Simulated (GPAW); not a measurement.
# HgTe (Coloradoite): what the settings do to the optical spectrum

Settings are changed, step by step, from a base run on HgTe (Coloradoite). The cell comes from an older database entry, whose edges can differ from later determinations, mostly by under a per cent.

Calculated with GPAW 26.7.0; DFT, PBE, plane-wave PAW (GPAW data sets), scalar-relativistic, RPA, optical limit.

The database entry behind the starting cell differs from later determinations by our own check (about 0.5 % short), so it need not match the best structure at ambient conditions.

## 1. The starting structure

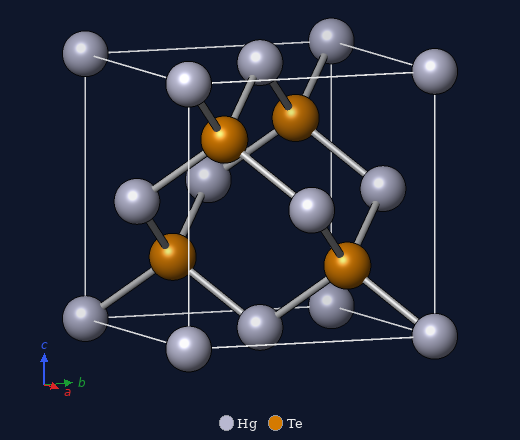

The cell as given, slightly off an axis (mercury light grey, tellurium orange). This picture shows the conventional cell, with its axes. Bonds to atoms that aren't drawn are left out. Some periodic images of atoms are drawn too.

Coordinates:

```
Hg Te
1.0
     0.00000    3.21450    3.21450
     3.21450    0.00000    3.21450
     3.21450    3.21450    0.00000
Hg Te
1 1
Direct
  0.00000 0.00000 0.00000
  0.75000 0.75000 0.75000
```

## 2. Ground state

First the ground state: is it a metal or has it a gap?

This step: DFT, PBE, plane-wave PAW (GPAW data sets), scalar-relativistic, ground state (GPAW 26.7.0).

gs.py

```python
from ase import Atoms
from ase.dft.bandgap import bandgap
from gpaw import GPAW, PW, FermiDirac

atoms = Atoms(['Hg', 'Te'],
              cell=[[0.000000000000, 3.214500000000, 3.214500000000],
                    [3.214500000000, 0.000000000000, 3.214500000000],
                    [3.214500000000, 3.214500000000, 0.000000000000]],
              scaled_positions=[[0.000000000000, 0.000000000000, 0.000000000000],
                                [0.750000000000, 0.750000000000, 0.750000000000]],
              pbc=[True, True, True])
atoms.calc = GPAW(mode=PW(500), xc='PBE', kpts={'size': (6, 6, 6), 'gamma': True},
                  occupations=FermiDirac(0.05), maxiter=150, txt='gs.txt')
print('energy (eV)', atoms.get_potential_energy())
print('Fermi level (eV)', atoms.calc.get_fermi_level())
print('valence electrons', atoms.calc.get_number_of_electrons())
print('gap (eV)', bandgap(atoms.calc, output=None)[0])
print('direct gap (eV)', bandgap(atoms.calc, direct=True, output=None)[0])
atoms.calc.write('gs.gpw')
```

Command:

```sh
OMP_NUM_THREADS=1 python gs.py
```

Numbers of over 12 decimals in the logs are rounded to 6 here.

Log:

```text
__  _  _
 | _ |_)|_||  |
 |__||  | ||/\| - 26.7.0

Versions:
  Python: 3.12.14
  ASE:    3.29.0
  Numpy:  2.5.5
  Scipy:  1.18.1
  Libxc:  7.0.0

Input parameters:
  mode=PW(ecut=500.0),
  kpts=MonkhorstPack(size=(6, 6, 6), gamma=True),
  maxiter=150,
  occupations=Occupations(name='fermi-dirac', width=0.05, fixmagmom=False),
  xc=XC(name='PBE')

Diagonalizing LCAO Hamiltonian
Converting LCAO to pw mode

[...]
| band index |      eig [eV] | occ [0-2] |
|          0 |       -58.854 |     2.000 |
|        ... |               |           |
|          5 |        -2.857 |     2.000 |
|          6 |        -2.857 |     2.000 |
[...]
|         14 |         8.932 |     0.000 |
|         15 |         8.932 |     0.000 |

No gap
No difference between direct/indirect transitions

--- standard output ---
energy (eV) -4.415121
Fermi level (eV) 4.736124
valence electrons 24.0
gap (eV) 0.0
direct gap (eV) 0.0
[key lines of the parts left out:]
Converged in 10 steps
Free energy:      -4.415596
dipole moment: (-17.484758, -17.484758, -17.484758)  # |e|*Ang
```

It took 10 s on 1 thread of Arm Neoverse V1, shared host; peak memory 0.15 GiB.

Read-outs, printed or worked out from the files:

| Item | Value |
| --- | --- |
| energy | -4.415 eV |
| Fermi energy | 4.736 eV |
| electrons | 24 |

There are states at the Fermi level within the smearing, so the occupations stay smeared and the carriers get a Drude term.

## 3. Bands for the response

At the fixed density, many empty bands are solved on the mesh of the response, since the spectrum sums over them.

This step: DFT, PBE, plane-wave PAW (GPAW data sets), scalar-relativistic, bands at fixed density (GPAW 26.7.0).

nscf.py

```python
from ase.dft.bandgap import bandgap
from gpaw import GPAW, FermiDirac

calc = GPAW('gs.gpw').fixed_density(kpts={'size': (9, 9, 9), 'gamma': True}, nbands=51, convergence={'bands': 45},
                                    occupations=FermiDirac(0.05), txt='nscf.txt')
print('gap (eV)', bandgap(calc, output=None)[0])
print('direct gap (eV)', bandgap(calc, direct=True, output=None)[0])
print('top band over the Fermi level (eV)', min(calc.get_eigenvalues(kpt=k)[44] for k in range(len(calc.get_ibz_k_points()))) - calc.get_fermi_level())
calc.write('full.gpw', mode='all')
```

Command:

```sh
OMP_NUM_THREADS=1 python nscf.py
```

Log:

```text
Diagonalizing LCAO Hamiltonian
Converting LCAO to pw mode
convergence criteria:
- Maximum integral of absolute [eigenst]ate change: 4e-08 eV^2 / valence electron
maximum number of iterations: 150

SCF iterations
|iter     |      energy | eigst |  dens |
|iter:   1||             | +3.63 |       |
|iter:   2||             | +2.26 |       |
|iter:   3||             | +1.26 |       |
[...]
|iter:  12||             | -6.80 |       |
|iter:  13||             | -7.38 |       |
|iter:  14||             | -7.80c|       |
SCF steps: 14
  __  _  _
 | _ |_)|_||  |
 |__||  | ||/\| - 26.7.0

Versions:
  Python: 3.12.14
  ASE:    3.29.0
  Numpy:  2.5.5
  Scipy:  1.18.1
  Libxc:  7.0.0

Input parameters:
  mode=PW(ecut=500.0),
  convergence={'bands': 45},
  gpts=array([24, 24, 24]),
  kpts=MonkhorstPack(size=(9, 9, 9), gamma=True),
  maxiter=150,
  nbands=51,
  occupations=Occupations(name='fermi-dirac', width=0.05, fixmagmom=False),
  parallel={},
  xc=XC(name='PBE')

--- standard output ---
gap (eV) 0.0
direct gap (eV) 0.0
top band over the Fermi level (eV) 30.092119
```

Run time: 74 s. Hardware: 1 thread; peak memory 0.21 GiB.

## 4. Dielectric function, RPA

Transitions between filled and empty bands, summed over the zone, give the optical response, so mesh, band count and broadening shape it.

The induced potential is part of this response.

This step: DFT, PBE, plane-wave PAW (GPAW data sets), scalar-relativistic, RPA, optical limit (GPAW 26.7.0).

df.py

```python
from gpaw.response.df import DielectricFunction

df = DielectricFunction('full.gpw', frequencies={'type': 'nonlinear', 'domega0': 0.03, 'omega2': 8},
                        ecut=60,
                        eta=0.15,
                        nbands=45,
                        rate=0.1,
                        txt='df.txt')
for direction in ['x']:
    df.get_dielectric_function(xc='RPA', direction=direction, filename=f'df_{direction}.csv')
```

Command:

```sh
OMP_NUM_THREADS=1 python df.py
```

Log:

```text
Using integrator: PointIntegrator
NonLinearFrequencyDescriptor(from 0.000 to 96.040 eV, 537 points)
Nonperiodic BCs:  [False False False]
Using integrator: PointIntegrator
NonLinearFrequencyDescriptor(from 0.000 to 96.040 eV, 537 points)
Nonperiodic BCs:  [False False False]
Using integrator: PointIntegrator

Calculating chi0 body with:
    Ground state adapter containing:
    Number of spins: 1
    Number of kpoints: 729
    Number of irreducible kpoints: 35
    Number of completely occupied states: 9
    Number of partially occupied states: 13

[...]
Integral kind: spectral function wings

Calculating drude chi0 with:
    Number of frequency points:537
    Plasma frequency decay rate: 0.1 eV

    Ground state adapter containing:
    Number of spins: 1
    Number of kpoints: 729
    Number of irreducible kpoints: 35
    Number of completely occupied states: 9
    Number of partially occupied states: 13

Symmetries of q_c:
    Direct symmetries (Uq -> q): 24
    Indirect symmetries (TUq -> q): 24
In total 48 allowed symmetries.

35 groups of equivalent kpoints. 95.198903% reduction.

Integral kind: intraband
Plasma frequency:
[[0.31+0.j 0.  +0.j 0.  -0.j]
 [0.  +0.j 0.31+0.j 0.  -0.j]
 [0.  -0.j 0.  -0.j 0.31+0.j]]
```

It took 14 s on 1 thread; peak memory 0.33 GiB.

Numbers from this step:

- centre of weight of the strongest loss peak in the window: 15.10 eV

The Im ε, E ∥ x has structure finer than the step of the table below, so its rows give means over 2 eV, whole bins alone (the curve runs from 0.305 to 21.9 eV). Peaks (eV: height): 0.8: 10.7, 1.5: 12.5, 2.7: 9.82, 3.7: 8.40, 4.6: 9.87.

Sum at mesh points, not converged in k. Im ε, E ∥ x against photon energy; means over each step:

```
photon energy (eV)  Im ε, E ∥ x
                 2         8.82
                 4         7.71
                 6         5.32
                 8         2.22
                10         1.51
                12        0.903
                14        0.624
                16        0.474
                18        0.474
                20        0.367
```

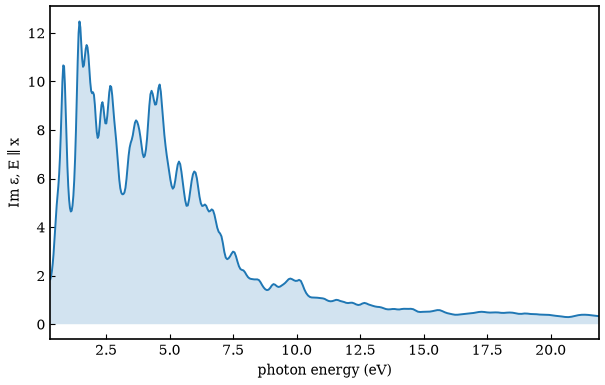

Im ε, E ∥ x against photon energy.

## 5. ALDA kernel

ALDA on top of RPA lets exchange and correlation respond too.

This step: DFT, PBE, plane-wave PAW (GPAW data sets), scalar-relativistic, linear-response TDDFT with the ALDA kernel, optical limit (GPAW 26.7.0).

Changes to df.py since step 4:

```diff
@@ -9,2 +9,2 @@
 for direction in ['x']:
-    df.get_dielectric_function(xc='RPA', direction=direction, filename=f'df_{direction}.csv')
+    df.get_dielectric_function(xc='ALDA', direction=direction, filename=f'df_{direction}.csv')
```

Command:

```sh
OMP_NUM_THREADS=1 python df.py
```

Log:

```text
Using integrator: PointIntegrator
NonLinearFrequencyDescriptor(from 0.000 to 96.040 eV, 537 points)
Nonperiodic BCs:  [False False False]
Using integrator: PointIntegrator
NonLinearFrequencyDescriptor(from 0.000 to 96.040 eV, 537 points)
Nonperiodic BCs:  [False False False]
Using integrator: PointIntegrator

Calculating chi0 body with:
    Ground state adapter containing:
    Number of spins: 1
    Number of kpoints: 729
    Number of irreducible kpoints: 35
    Number of completely occupied states: 9
    Number of partially occupied states: 13

[...]
Integral kind: spectral function wings

Calculating drude chi0 with:
    Number of frequency points:537
    Plasma frequency decay rate: 0.1 eV

    Ground state adapter containing:
    Number of spins: 1
    Number of kpoints: 729
    Number of irreducible kpoints: 35
    Number of completely occupied states: 9
    Number of partially occupied states: 13

Symmetries of q_c:
    Direct symmetries (Uq -> q): 24
    Indirect symmetries (TUq -> q): 24
In total 48 allowed symmetries.

35 groups of equivalent kpoints. 95.198903% reduction.

Integral kind: intraband
Plasma frequency:
[[0.31+0.j 0.  +0.j 0.  -0.j]
 [0.  +0.j 0.31+0.j 0.  -0.j]
 [0.  -0.j 0.  -0.j 0.31+0.j]]
```

Wall time 16 s (1 thread); peak memory 0.9 GiB.

The Im ε has structure finer than the step of the table below, so its rows give means over 2 eV, whole bins alone (the curve runs from 0.305 to 21.9 eV). Peaks (eV: height): base run 0.8: 10.7, 1.5: 12.5, 2.7: 9.82, 3.7: 8.40, 4.6: 9.87; ALDA kernel 0.8: 10.9, 1.5: 13.1, 2.7: 10.5, 3.7: 8.93, 4.3: 10.2, 6.0: 6.57.

The runs together. Table of Im ε by photon energy; means over each step:

```
photon energy (eV)  base run  ALDA kernel
                 2      8.82         9.28
                 4      7.71         8.10
                 6      5.32         5.46
                 8      2.22         2.23
                10      1.51         1.53
                12     0.903        0.904
                14     0.624        0.632
                16     0.474        0.477
                18     0.474        0.484
                20     0.367        0.364
```

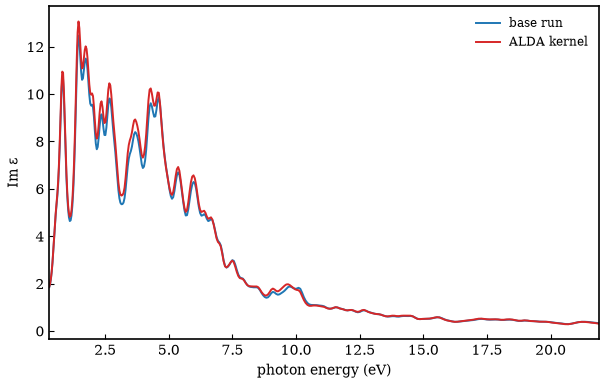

Im ε, plotted against photon energy.

## 6. Results

```yaml
centre_of_weight_of_the_strongest_loss_peak_in_the_window_first_axis: 15.1 eV
```

**Reading.** The carriers' damping of 0.1 eV is typed, not computed; it shapes the response at the lowest energies. Spin-orbit coupling is left out although heavy atoms are present. In this version of GPAW the matrix elements of the optical limit are incomplete, which can lower ε − 1 by up to a tenth where first-row anions or d states rule, and shift it by more in d metals. GPAW's carrier term has the form −ωp²/(ω + i·rate)², which damps like twice the rate and fails at low energy, so the curves leave the lowest energies out. In the base run the sum runs over mesh points 0.19 Å⁻¹ apart with no interpolation, so peaks are partly noise of the mesh, and the Drude plasma energy, a sum over the Fermi surface, isn't converged.

[Machine, clock and banner lines and Python warnings are left out of the logs.]

[Logs are printed without paths, hosts, clocks, repeated set-up lines and the standing remarks that a program may print on its own settings, such as how far it seeks lower states.]

[Hosts, paths, dates, database ids (printed as entryN), source tags and the programs' standing remarks are cut or masked in the printed files.]
